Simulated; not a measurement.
# How the atoms sit in Zn₃As₂

Zn₃As₂, tetragonal, space group P4₂/nmc (No. 137), a = 8.275 Å and c = 11.631 Å. Cell and atoms were relaxed with PBEsol.

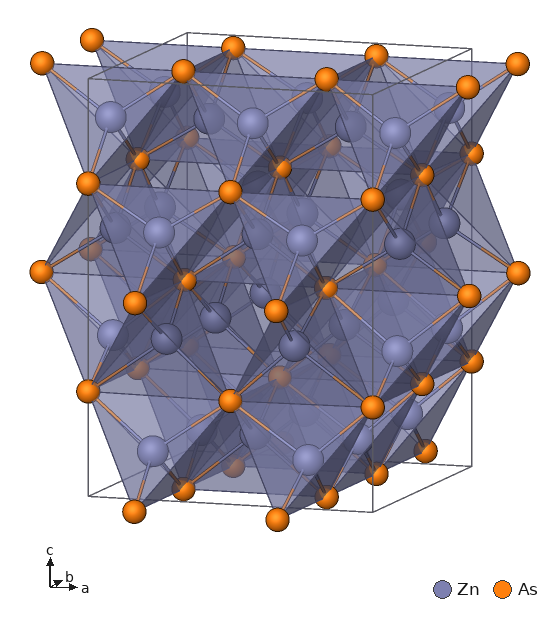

The Zn atoms sit inside the shaded polyhedra. The frame is the conventional cell. Atoms beyond the cell are drawn where they complete the neighbours of those inside.

Each Zn has four As neighbours, 2.41–2.78 Å away, at the corners of a distorted tetrahedron. The ZnAs₄ tetrahedra share edges and corners with one another. Each As is bound to six Zn. The bonds link all atoms into one three-dimensional net.

With 8 formula units in a cell of 796.5 Å³ the density is 5.77 g/cm³. Whether Zn₃As₂ takes this structure at room conditions isn't tested here.

The run (cell relaxation, PBEsol, Zn3As2, 40 atoms, k-mesh 5×5×4, cutoff 420 eV) took 3.2 min on 8 threads of Intel Xeon 6975P-C (Granite Rapids), shared host.
